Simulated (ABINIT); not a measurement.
# Counting the atoms in a cell of SnSb

SnSb in the cubic space group Fm3̄m; a = 6.093 Å. This is the relaxed structure, by PBEsol in ABINIT.

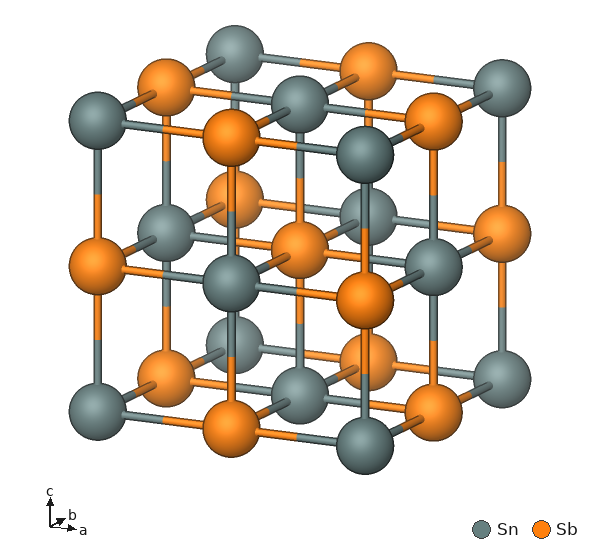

The picture shows more atoms than one cell owns: a corner is shared by eight cells, an edge by four and a face by two. That gives:

```
element        place  drawn  share of each  atoms
     Sn  at a corner      8            1/8      1
     Sn    on a face      6            1/2      3
     Sb   on an edge     12            1/4      3
     Sb       inside      1              1      1
```

So the cell holds 4 Sn and 4 Sb, which is four formula units of SnSb.

Its volume is 226.26 Å³ and the atoms in it weigh 961.88 u, so the density is 961.88 × 1.6605 / 226.26 = 7.06 g/cm³.

Cost of the run (ABINIT, relax cell and atoms, PBEsol, SnSb, 2 atoms, k-mesh 9×9×9, cutoff 40 Ha): 16 min of wall time on 4 MPI ranks of Arm Neoverse V2, shared host.
